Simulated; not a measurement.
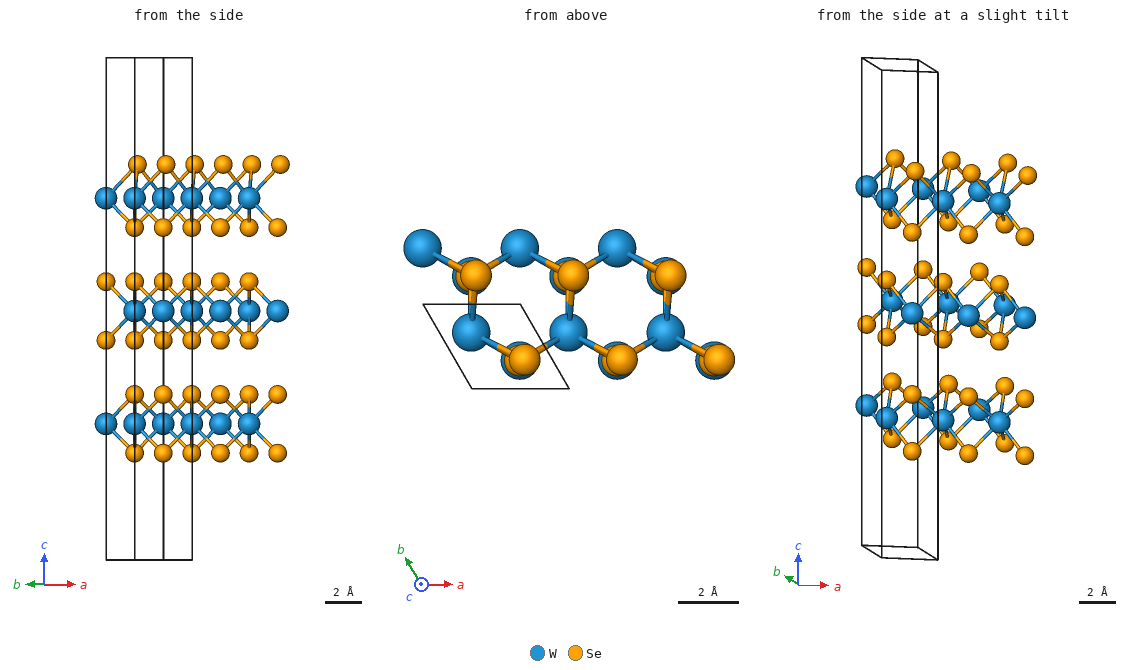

A ball-and-stick picture of a periodic slab, seen from the side, from above and from the side at a slight tilt. The surface normal points up in side views; the box is the simulation cell. 3×2 cells are drawn in the plane, with atoms at the edges repeated.

The cell holds 3 W, 6 Se.

Q: With which atoms do the two faces end?

A: The top face ends in Se, the bottom face in Se. The two faces are alike.

Q: How far apart are the outermost atoms along the normal?

A: About 16 Å from the lowest to the highest atom, with about 12 Å of vacuum to the next image.

Q: Give the sequence of planes from the top.

A: Nine planes: Se / W / Se / Se / W / Se / Se / W / Se.

The initial geometry was a structure listed in the Materials Project. The cell was then strained or its atoms displaced on purpose. It was set up as input for a calculation with the program.

Run time: the LDA single point behind this (9 atoms in its input) was stopped at its time limit after 2.4 min of wall time on 2 threads of AMD EPYC 7R43 (Zen 3), with a peak memory of 1.3 GiB. The host was shared with other jobs. The program was a development build.
